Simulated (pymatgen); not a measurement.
# Two forms of CoPbO₃ told apart by their powder lines

CoPbO₃ is shown here in two structures: triclinic P1̄ with a = 5.522 Å, b = 5.775 Å, c = 9.553 Å, α = 105.9°, β = 90.1° and γ = 118.5°, and orthorhombic Pbam with a = 5.368 Å, b = 10.813 Å and c = 7.647 Å; both cells were computed by DFT. Both patterns are computed, not measured: kinematic X-ray intensities for Co Kα₁ radiation (1.7890 Å) from 2° to 40°, with the atoms at rest and neutral spherical atoms. Lines under 1 % of the strongest are left out.

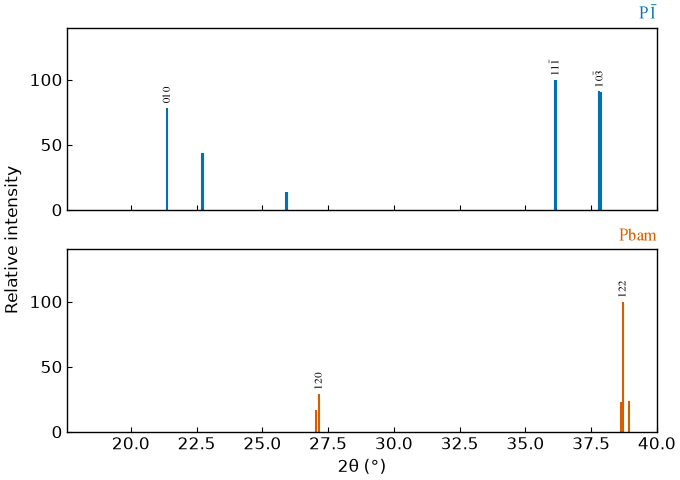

A line at 36.13° (100 %) points to P1̄: Pbam has none within 0.6° of it. A line at 38.72° (100 %) points to Pbam: P1̄ has none within 0.6° of it. The P1̄ form takes 12.7 Å³ an atom, the Pbam form 11.1 Å³. The simulation doesn't tell which of the two is stable.

Measured cost of the runs behind these results (pymatgen, X-ray powder pattern, CoPbO3): 2 runs, 1.4 s each, on 1 thread of Arm Neoverse V1, shared host.
